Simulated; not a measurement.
**Magnetic state of BaMn2Sb2 from several starts**

Does BaMn2Sb2 prefer parallel or opposed moments?

Calculated with an electronic-structure code; PBE; plane-wave spin-polarised DFT, collinear, default PAW files, self-consistent single point.

In doubt: warnings of the run leave room for a lower electronic state (steps 2, 3, 4), so energies may not be the lowest and differences between runs may mislead.

## (1) The starting structure

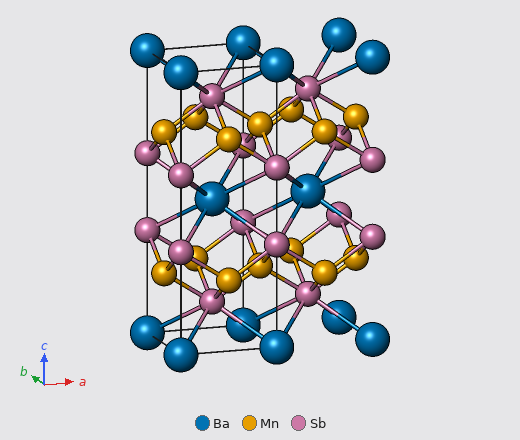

The cell as given, slightly off an axis (barium blue, manganese orange, antimony pink). 2×1×1 cells are drawn. This picture shows the conventional cell, with its axes. Some periodic images of atoms are drawn too.

## (2) Order 1, typed as ferro ++

A self-consistent run from these starting moments shows which magnetic state they lead to.

All moments start parallel, the simplest order.

input.yaml

```yaml
crystal:
  lattice:
    - [-2.265153, 2.265153, 6.471912]
    - [2.265153, -2.265153, 6.471912]
    - [2.265153, 2.265153, -6.471912]
  atoms:
    - { symbol: Ba, position: [0.0, 0.0, 0.0] }
    - { symbol: Mn, position: [0.75, 0.25, 0.5], spin: 3.5 }
    - { symbol: Mn, position: [0.25, 0.75, 0.5], spin: 3.5 }
    - { symbol: Sb, position: [0.636233, 0.636233, 0.0] }
    - { symbol: Sb, position: [0.363767, 0.363767, 0.0] }
magnetization:
  spin_polarized: true
kpoints:
  mp_grid: { grid: [10, 10, 10] }
hamiltonian:
  xc: pbe
scf:
  occupations: { method: fermi_dirac, width: 0.1 }
checkpoint:
  write: ground.run
  compress: false
  write_wavefunctions: false
  write_every: 100000
```

Command:

```sh
> dft run input.yaml --threads 4 --pin off --max-ram 8192MiB --backend cpu --events-out ev --progress --plain --runs-dir out
```

Numbers of over 12 decimals in the logs are rounded to 6 here.

Output:

```text
basis.fft_grid_basis auto: the FFT boxes are laid along the combinations [[1, 0, 1], [0, 1, 1], [0, 0, 1]] of the cell's own vectors, 4.530, 4.530 and 7.221 Å long. The dense box has 32×32×50 points. Along the cell's own vectors, as sized, it would have 50×50×50, 2.44 times as many. Of the 16 symmetry operations that the crystal satisfies within crystal.symmetry.tolerance (time reversal apart; of a slab, those that k [...]
Engine: dft, aarch64-unknown-linux-gnu
Pseudopotentials: kind: paw
Pseudopotential: Ba, paw, valence charge 10, recommended cutoff 420 eV (normal), Ba.paw
Pseudopotential: Mn, paw, valence charge 15, recommended cutoff 420 eV (normal), Mn.paw
Pseudopotential: Sb, paw, valence charge 15, recommended cutoff 420 eV (normal), Sb.paw
Functional definition: PBE
  parameter kappa = 0.804
  parameter beta = 0.066725
  exchange = pbe_x(kappa = kappa, mu = beta*pi^2/3)
  correlation = pbe_c(beta = beta)
Crystal: 5 atoms, lattice volume = 132.827 Å³
Basis set: ecut = 420 eV, 2573 PW (Γ), FFT grids on a1+a3, a2+a3, a3
Bands: 47, of which v1, the nominal top of the filled ones, is band 35 counted from 1 (34 counted from 0)
Symmetry: 16 space group operations
Space group: I4/mmm (ITA 139), of the structure as read, at distance tolerance 5.1e-5 Å
Magnetic group: BNS 139.531 (UNI 1191), of the structure as read, at distance tolerance 5.1e-5 Å
k-points: 102 of 1000
Non-local potential: Ba, projectors of the file, l = 0: 3, l = 1: 2, l = 2: 2, l = 3: 2
Non-local potential: Mn, projectors of the file, l = 0: 3, l = 1: 2, l = 2: 3, l = 3: 1
Non-local potential: Sb, projectors of the file, l = 0: 2, l = 1: 2, l = 2: 2, l = 3: 2
PAW form: soft (Blöchl's): semilocal exchange-correlation on the pseudo side does not see the compensation charge
PAW one-centre angular grid: Ba, 194 points (default); XC on 64 Gauss nodes
PAW one-centre angular grid: Mn, 590 points (default); XC on 64 Gauss nodes
PAW one-centre angular grid: Sb, 590 points (default); XC on 64 Gauss nodes
Initial density: superposition of atomic densities (chi_scale 0.1, normalization cell, long waves kept (reshape's long-wave potential 0.01 eV rms))
Starting moments: Σ|m| = 7 μB on 2 of 5 sites
Initial wavefunctions: pseudopotential atomic-orbital guess
Functional: x = pbe(κ = 0.804, μ = 0.219515), c = pbe(β = 0.066725)
SCF iter   1: F=—  HF=-26717.387873 eV  |F-HF|=—  |Δ(HF+E_count)|=         —  Δρ=3.96e-2 (↑3.96e-2 ↓1.89e-2)  dr2=3.78e0  dr2_m=6.79e-1  M=7.627 μB ∫|m|=8.010 μB  β_m=0.30  ethr=3.10e-3  ⟨swp⟩=10.8  Hψ=47528  notcnv=0  defer=18
Mixer restart at iter 1: flushing history
preconditioner: auto → Kerker (q_TF=auto, 2.452 Å⁻¹)  [metal: Δε(μ)=0.011 eV  Ē_g=7.922 eV  σ=0.100 eV  W_gap=0.03  n_scr=32 (ndim 8)  ℏωp=18.2 eV  f_vac=0.000  D(μ)=5.03/eV (n_scr^D=32)]
spin=Collinear: Kerker preconditioning applied to the charge; magnetization (m = ρ↑ − ρ↓) channel mixes plain (no charge-response kernel on spin).
SCF iter   2: F=—  HF=-26717.565121 eV  |F-HF|=—  |Δ(HF+E_count)|=   1.77e-1  Δρ=2.34e-2 (↑2.34e-2 ↓1.34e-2)  dr2=2.01e0  dr2_m=2.21e-1  M=7.548 μB ∫|m|=7.950 μB  β_m=0.55  ethr=3.10e-3  ⟨swp⟩=3.1  Hψ=14555  notcnv=0  defer=164
SCF iter   3: F=—  HF=-26717.769954 eV  |F-HF|=—  |Δ(HF+E_count)|=   2.05e-1  Δρ=5.43e-3 (↑5.43e-3 ↓5.27e-3)  dr2=2.72e-1  dr2_m=2.17e-3  M=7.468 μB ∫|m|=7.923 μB  β_m=0.64  ethr=2.87e-3  ⟨swp⟩=4.8  Hψ=19310  notcnv=0  defer=167
SCF iter   4: F=—  HF=-26717.761989 eV  |F-HF|=—  |Δ(HF+E_count)|=         —  Δρ=5.08e-3 (↑5.08e-3 ↓2.16e-3)  dr2=3.96e-2  dr2_m=8.35e-3  M=7.436 μB ∫|m|=7.912 μB  β_m=0.64  ethr=3.88e-4  ⟨swp⟩=3.1  Hψ=17964  notcnv=0  defer=242
Mixer restart at iter 4: flushing history
SCF iter   5: F=—  HF=-26717.763317 eV  |F-HF|=—  |Δ(HF+E_count)|=   1.33e-3  Δρ=1.46e-3 (↑1.46e-3 ↓1.14e-3)  dr2=1.69e-2  dr2_m=3.10e-4  M=7.491 μB ∫|m|=7.956 μB  β_m=0.63  ethr=5.65e-5  ⟨swp⟩=2.0  Hψ=18833  notcnv=0  defer=242
SCF iter   6: F=—  HF=-26717.762721 eV  |F-HF|=—  |Δ(HF+E_count)|=   5.96e-4  Δρ=1.23e-3 (↑1.15e-3 ↓1.23e-3)  dr2=6.58e-3  dr2_m=6.18e-5  M=7.516 μB ∫|m|=7.976 μB  β_m=0.71  ethr=2.42e-5  ⟨swp⟩=2.1  Hψ=13905  notcnv=0  defer=241
SCF iter   7: F=—  HF=-26717.766346 eV  |F-HF|=—  |Δ(HF+E_count)|=   3.63e-3  Δρ=8.60e-4 (↑7.85e-4 ↓8.60e-4)  dr2=1.12e-3  dr2_m=6.71e-4  M=7.563 μB ∫|m|=8.015 μB  β_m=0.85  ethr=9.40e-6  ⟨swp⟩=2.0  Hψ=17774  notcnv=0  defer=241
SCF iter   8: F=—  HF=-26717.766611 eV  |F-HF|=—  |Δ(HF+E_count)|=   2.64e-4  Δρ=2.01e-4 (↑2.01e-4 ↓1.87e-4)  dr2=2.28e-4  dr2_m=9.29e-7  M=7.577 μB ∫|m|=8.027 μB  β_m=0.93  ethr=1.60e-6  ⟨swp⟩=2.0  Hψ=14350  notcnv=0  defer=241
SCF iter   9: F=—  HF=-26717.766623 eV  |F-HF|=—  |Δ(HF+E_count)|=   1.19e-5  Δρ=3.31e-5 (↑3.00e-5 ↓3.31e-5)  dr2=9.43e-6  dr2_m=1.81e-7  M=7.577 μB ∫|m|=8.028 μB  β_m=0.96  ethr=3.26e-7  ⟨swp⟩=2.0  Hψ=15716  notcnv=0  defer=241
SCF iter  10: F=—  HF=-26717.766628 eV  |F-HF|=—  |Δ(HF+E_count)|=   5.34e-6  Δρ=2.86e-5 (↑9.55e-6 ↓2.86e-5)  dr2=3.32e-6  dr2_m=1.79e-7  M=7.577 μB ∫|m|=8.028 μB  β_m=0.98  ethr=1.35e-8  ⟨swp⟩=2.0  Hψ=14142  notcnv=0  defer=241
SCF iter  11: F=—  HF=-26717.766628 eV  |F-HF|=—  |Δ(HF+E_count)|=   4.00e-7  Δρ=9.59e-6 (↑9.59e-6 ↓5.25e-6)  dr2=4.17e-7  dr2_m=8.28e-9  M=7.577 μB ∫|m|=8.028 μB  β_m=0.99  ethr=4.74e-9  ⟨swp⟩=2.0  Hψ=12906  notcnv=0  defer=241
SCF iter  12: F=—  HF=-26717.766628 eV  |F-HF|=—  |Δ(HF+E_count)|=   4.02e-8  Δρ=2.94e-6 (↑1.39e-6 ↓2.94e-6)  dr2=2.41e-8  dr2_m=3.34e-9  M=7.577 μB ∫|m|=8.028 μB  β_m=0.95  ethr=5.95e-10  ⟨swp⟩=2.0  Hψ=14598  notcnv=0  defer=241
SCF iter  13: F=-26717.766628 eV  HF=-26717.766628 eV  |F-HF|=2.68e-8  |Δ(HF+E_count)|=   6.05e-9  Δρ=2.71e-6 (↑1.43e-6 ↓2.71e-6)  dr2=3.14e-8  dr2_m=6.71e-10  M=7.577 μB ∫|m|=8.028 μB  ethr=3.45e-11  ⟨swp⟩=2.0  Hψ=26290  notcnv=0
SCF 1 converged in 13 iterations: F = -26717.766628 eV  dr2 = 3.14e-8
  greatest PAW one-centre occupation: 1.002 electrons in one spin orbital (limit 2), on the Mn atom at site 2 (counted from 0), in its partial waves of l = 1
WARN: an SCF from antiferromagnetic starting moments (0.00, -3.62, 3.62, 0.00, 0.00 Bohr magnetons, atom by atom) was not made, by what the run has read of turns of its moments that order reads lower: the deck asks for what bars it, or types moments that do (magnetization.spin_polarized, in the input reference, names some of the keys), or the run goes by scf.lower_state_search: light, the default, which as a rule tries one only behind a close that has lost an order of both signs, or on which an open d or half-filled 4f shell of a PAW file has lost a moment that was set nearer to Hund's than to what is left; [rest of the remark cut]
SCF converged after 13 iterations
Magnetization: 7.5767 μB (38.7883 up, 31.2117 down)
Absolute magnetization: 8.0384 μB (∫|ρ↑−ρ↓|, with the PAW one-centre terms)
Spin contamination: 0.3006 ħ² per cell (⟨S²⟩ above its minimum at these occupations)
Per-site moments (μB) at R_I (Å): [(0.043737, 1.508382), (3.580528, 1.114469), (3.580528, 1.114469), (-0.056990, 1.114469), (-0.056990, 1.114469)]
Free energy (F): -26717.766628 eV
Harris-Foulkes:  -26717.766628 eV  (|F-HF|=2.68e-8)
Internal energy: -26717.623789 eV  (E = F + TS)
E sigma→0 (E₀):  -26717.695209 eV
Entropy (-TS):   -0.142839 eV (-28.568 meV/atom)
Fermi energy:    10.726631 eV
--- Per-component energies (eV) ---
  E_band       = -942.986993
  E_kinetic    = 1189.037753
  E_local      = -9374.941586  (includes V_loc(G=0)·N_el)
  E_nonlocal   = 1282.490827
  E_hartree    = 4110.406384
  E_xc         = -669.421589
  E_vxc        = -615.433908  (∫ρ·V_xc dr)
  E_paw        = -16990.636603  (= ΣΔE_a)
  E_vpaw       = -1644.967704  (= ΣTr[D̂ρ^β])
  E_aug_tail   = -0.000025  (compensation charges beyond the density's cutoff)
  E_ewald      = -6264.558950
  E_smearing   = -0.142839  (= −TS)
  E_closure    = 0.000000  (closes the sum)
  Σ components = -26717.766628   (vs F -26717.766628, Δ=0.00e0)
```

It took 29 s on 4 threads of Arm Neoverse V1, shared host; peak memory 1.1 GiB; 1.8 min of CPU time.

Reading the cycles: dr2 is the Hartree energy of the density residual (eV), the measure of convergence; HF is the Harris–Foulkes estimate of the energy, which meets the free energy F at convergence.

Site moment by atom:

| atom | site moment (μB) |
| --- | --- |
| Ba1 | 0.04 |
| Mn2 | 3.58 |
| Mn3 | 3.58 |
| Sb4 | -0.06 |
| Sb5 | -0.06 |

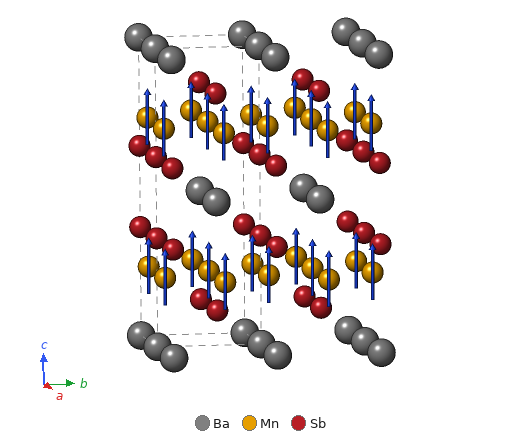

Site moment as arrows, the longest 3.58 μB. Up and down stand for the sign. Arrows give size and sign along the axis of quantisation, drawn up and down the page. 2×2×1 conventional cells are drawn. Some periodic images of atoms are drawn too.

The run ends ferromagnetic, with moments up to 3.58 μB.

## (3) Order 2, typed as antiferro q=(0,0,1/2) +−−+

Wavevectors q are in fractions of the reciprocal vectors of the first cell as typed.

Opposed moments come next; the k mesh has the same density, so that energies compare.

This order needs a doubled cell of 10 atoms.

input.yaml

```yaml
crystal:
  lattice:
    - [-2.265153, 2.265153, 6.471912]
    - [2.265153, -2.265153, 6.471912]
    - [4.530306, 4.530306, -12.943824]
  atoms:
    - { symbol: Ba, position: [0.0, 0.0, 0.0] }
    - { symbol: Ba, position: [0.0, 0.0, 0.5] }
    - { symbol: Mn, position: [0.75, 0.25, 0.25], spin: 3.5 }
    - { symbol: Mn, position: [0.75, 0.25, 0.75], spin: -3.5 }
    - { symbol: Mn, position: [0.25, 0.75, 0.25], spin: -3.5 }
    - { symbol: Mn, position: [0.25, 0.75, 0.75], spin: 3.5 }
    - { symbol: Sb, position: [0.636233, 0.636233, 0.0] }
    - { symbol: Sb, position: [0.636233, 0.636233, 0.5] }
    - { symbol: Sb, position: [0.363767, 0.363767, 0.0] }
    - { symbol: Sb, position: [0.363767, 0.363767, 0.5] }
magnetization:
  spin_polarized: true
kpoints:
  mp_grid: { grid: [10, 10, 5] }
hamiltonian:
  xc: pbe
scf:
  occupations: { method: fermi_dirac, width: 0.1 }
checkpoint:
  write: ground.run
  compress: false
  write_wavefunctions: false
  write_every: 100000
output:
  write_density: true
  write_potential: true
  elf: true
  volumetric_format: npy
```

Output:

```text
[...]
Crystal: 10 atoms, lattice volume = 265.655 Å³
Basis set: ecut = 420 eV, 5155 PW (Γ)
Bands: 93, of which v1, the nominal top of the filled ones, is band 70 counted from 1 (69 counted from 0)
Symmetry: 8 space group operations
[...]
k-points: 93 of 500
[...]
Starting moments: Σ|m| = 14 μB on 4 of 10 sites
Starting magnetic order: antiferromagnet; a translation exchanges its spin sublattices: spin-degenerate at every k-point
[...]
SCF iter   1: F=—  HF=-53435.063114 eV  |F-HF|=—  |Δ(HF+E_count)|=         —  Δρ=3.28e-2 (↑3.28e-2 ↓3.28e-2)  dr2=6.85e0  dr2_m=1.67e0  M=0.000 μB ∫|m|=16.035 μB  β_m=0.30  ethr=3.10e-3  ⟨swp⟩=7.3  Hψ=37552  notcnv=0  defer=255
[...]
SCF iter  12: F=-53436.035676 eV  HF=-53436.035676 eV  |F-HF|=8.80e-8  |Δ(HF+E_count)|=   2.13e-8  Δρ=2.63e-6 (↑2.63e-6 ↓2.63e-6)  dr2=9.70e-8  dr2_m=1.06e-9  M=0.000 μB ∫|m|=16.060 μB  ethr=7.14e-11  ⟨swp⟩=11.5  Hψ=37749  notcnv=0
SCF 1 converged in 12 iterations: F = -53436.035676 eV  dr2 = 9.70e-8
[...]
SCF converged after 12 iterations
Magnetization: 0.0000 μB (70.0000 up, 70.0000 down)
Absolute magnetization: 16.0779 μB (∫|ρ↑−ρ↓|, with the PAW one-centre terms)
[...]
Per-site moments (μB) at R_I (Å): [(-4.699445818456859e-16, 1.508382), (4.699445818456859e-16, 1.508382), (3.646961, 1.114469), (-3.646961, 1.114469), (-3.646961, 1.114469), (3.646961, 1.114469), (3.1144447982033473e-16, 1.114469), (-1.0655080092905251e-16, 1.114469), (-1.5655869566015486e-16, 1.114469), (1.7086192936622464e-16, 1.114469)]
Free energy (F): -53436.035676 eV
[...]
Internal energy: -53435.922072 eV  (E = F + TS)
E sigma→0 (E₀):  -53435.978874 eV
Entropy (-TS):   -0.113604 eV (-11.360 meV/atom)
Fermi energy:    10.666680 eV
[...]
--- Band table (eV; the first three rows and the last of 186) ---
  k-point 0 ↑: bands = [... 66 lower, 9.4681, 10.1816, 10.2057, 10.4159, 10.8695, 10.9683, 11.0393, 11.1149, ... 19 higher]
  k-point 1 ↑: bands = [... 66 lower, 9.6113, 9.8374, 10.3210, 10.4509, 10.9445, 11.0184, 11.1944, 11.4058, ... 19 higher]
  k-point 2 ↑: bands = [... 66 lower, 9.4350, 9.5041, 10.5721, 10.6168, 11.1821, 11.2296, 11.3983, 11.5802, ... 19 higher]
  k-point 92 ↓: bands = [... 66 lower, 9.7064, 9.7275, 9.7619, 10.0053, 11.0265, 11.2974, 11.3627, 11.3992, ... 19 higher]
```

Elapsed: 88 s, on 4 threads; peak memory 2.9 GiB; 5.8 min of CPU time.

Site moment by atom:

| atom | site moment (μB) |
| --- | --- |
| Ba1 | 0.00 |
| Ba2 | 0.00 |
| Mn3 | 3.65 |
| Mn4 | -3.65 |
| Mn5 | -3.65 |
| Mn6 | 3.65 |
| Sb7 | 0.00 |
| Sb8 | 0.00 |
| Sb9 | 0.00 |
| Sb10 | 0.00 |

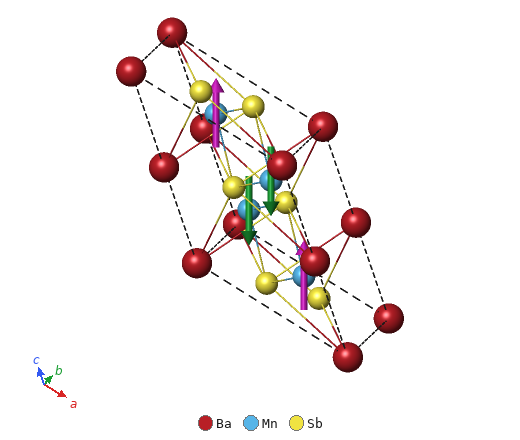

Site moment as arrows, the longest 3.65 μB. Up and down stand for the sign. Arrows give size and sign along the axis of quantisation, drawn up and down the page. The two directions have two colours. Bonds to atoms that aren't drawn are left out. Some periodic images of atoms are drawn too.

The run ends antiferromagnetic, with moments up to 3.65 μB, 50.2 meV an atom below the first run in free energy.

## (4) Run 3 (antiferro q=(1/2,1/2,1/2) +−−+)

A self-consistent run from these starting moments shows which magnetic state they lead to.

The cell is doubled to 10 atoms to hold this order.

This run holds the same structure in another cell (a 7.221 → 14.443 Å, b 7.221 → 12.944 Å, c 14.443 → 4.530 Å, α 143.4 → 90.0°, β 143.4 → 71.7°, γ 52.7 → 26.3°).

input.yaml, the sections that differ from step 3:

```yaml
crystal:
  lattice:
    - [-4.530306, 4.530306, 12.943824]
    - [0.0, 0.0, 12.943824]
    - [0.0, 4.530306, 0.0]
  atoms:
    - { symbol: Ba, position: [0.0, 0.0, 0.0] }
    - { symbol: Ba, position: [0.5, 0.0, 0.0] }
    - { symbol: Mn, position: [0.0, 0.25, 0.5], spin: 3.5 }
    - { symbol: Mn, position: [0.5, 0.25, 0.5], spin: -3.5 }
    - { symbol: Mn, position: [0.5, 0.75, 0.5], spin: -3.5 }
    - { symbol: Mn, position: [0.0, 0.75, 0.5], spin: 3.5 }
    - { symbol: Sb, position: [0.0, 0.636233, 0.0] }
    - { symbol: Sb, position: [0.5, 0.636233, 0.0] }
    - { symbol: Sb, position: [0.0, 0.363767, 0.0] }
    - { symbol: Sb, position: [0.5, 0.363767, 0.0] }
kpoints:
  mp_grid: { grid: [5, 10, 10] }
# magnetization, hamiltonian, scf, checkpoint: as in step 3
# output: removed
```

Output:

```text
[...]
Crystal: 10 atoms, lattice volume = 265.655 Å³
Basis set: ecut = 420 eV, 5195 PW (Γ), FFT grids on a1−a2−a3, a2, a3
Bands: 93, of which v1, the nominal top of the filled ones, is band 70 counted from 1 (69 counted from 0)
Symmetry: 16 space group operations
[...]
k-points: 63 of 500
[...]
Starting moments: Σ|m| = 14 μB on 4 of 10 sites
[...]
Free energy (F): -53436.307112 eV
[...]
Internal energy: -53436.134753 eV  (E = F + TS)
E sigma→0 (E₀):  -53436.220932 eV
Entropy (-TS):   -0.172358 eV (-17.236 meV/atom)
Fermi energy:    10.870936 eV
[...]
[key lines of the parts left out:]
SCF converged after 12 iterations
Magnetization: 0.0000 μB (70.0000 up, 70.0000 down)
```

Elapsed: 54 s, on 4 threads; peak memory 2.2 GiB.

Site moment by atom:

| atom | site moment (μB) |
| --- | --- |
| Ba1 | 0.00 |
| Ba2 | 0.00 |
| Mn3 | 3.64 |
| Mn4 | -3.64 |
| Mn5 | -3.64 |
| Mn6 | 3.64 |
| Sb7 | 0.00 |
| Sb8 | 0.00 |
| Sb9 | 0.00 |
| Sb10 | 0.00 |

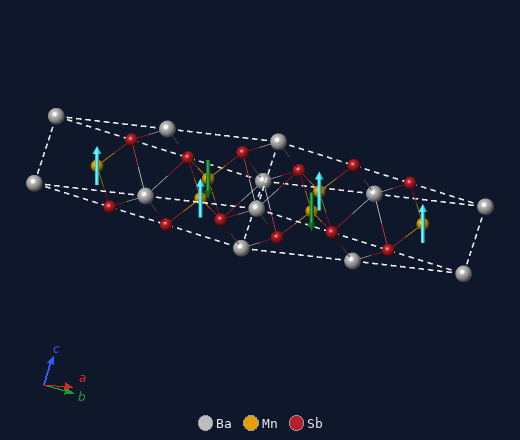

Site moment as arrows, the longest 3.64 μB. Up and down stand for the sign. Arrows give size and sign along the axis of quantisation, drawn up and down the page. The two directions have two colours. Bonds to atoms that aren't drawn are left out. Some periodic images of atoms are drawn too.

The run ends antiferromagnetic, with moments up to 3.64 μB, 77.4 meV an atom below the first run in free energy.

## (5) Run 4 (antiferro +−)

input.yaml, the sections that differ from step 4:

```yaml
crystal:
  lattice:
    - [-2.265153, 2.265153, 6.471912]
    - [2.265153, -2.265153, 6.471912]
    - [2.265153, 2.265153, -6.471912]
  atoms:
    - { symbol: Ba, position: [0.0, 0.0, 0.0] }
    - { symbol: Mn, position: [0.75, 0.25, 0.5], spin: 3.5 }
    - { symbol: Mn, position: [0.25, 0.75, 0.5], spin: -3.5 }
    - { symbol: Sb, position: [0.636233, 0.636233, 0.0] }
    - { symbol: Sb, position: [0.363767, 0.363767, 0.0] }
kpoints:
  mp_grid: { grid: [10, 10, 10] }
# magnetization, hamiltonian, scf, checkpoint: as in step 4
```

Output:

```text
[...]
Crystal: 5 atoms, lattice volume = 132.827 Å³
Basis set: ecut = 420 eV, 2573 PW (Γ), FFT grids on a1+a3, a2+a3, a3
Bands: 47, of which v1, the nominal top of the filled ones, is band 35 counted from 1 (34 counted from 0)
Symmetry: 8 space group operations
[...]
k-points: 102 of 1000 (time reversal used)
[...]
Per-site moments (μB) at R_I (Å): [(1.0517011580241668e-7, 1.508382), (3.662938, 1.114469), (-3.662940, 1.114469), (5.196169970446655e-7, 1.114469), (5.196169968161876e-7, 1.114469)]
Free energy (F): -26718.194357 eV
[...]
Internal energy: -26718.153738 eV  (E = F + TS)
E sigma→0 (E₀):  -26718.174048 eV
Entropy (-TS):   -0.040619 eV (-8.124 meV/atom)
Fermi energy:    10.780326 eV
[...]
[key lines of the parts left out:]
SCF converged after 13 iterations
Magnetization: -0.0000 μB (35.0000 up, 35.0000 down)
```

The job ended after 50 s (4 threads; peak memory 1.1 GiB; 3.3 min of CPU time).

The run ends antiferromagnetic, with moments up to 3.66 μB, 85.5 meV an atom below the first run in free energy.

[end of part 1 of 2]

[Logs and program files are shortened in this print: banners, set-up blocks, solver, clock and traceback lines can be left out without a mark of their own.]

[Logs are printed without paths, hosts, clocks, repeated set-up lines and the standing remarks that a program may print on its own settings, such as how far it seeks lower states.]

[Hosts, paths, dates, database ids (printed as entryN), source tags and the programs' standing remarks are cut or masked in the printed files.]

[Where a cell is said to come from a database of computed structures, the database is the Materials Project.]
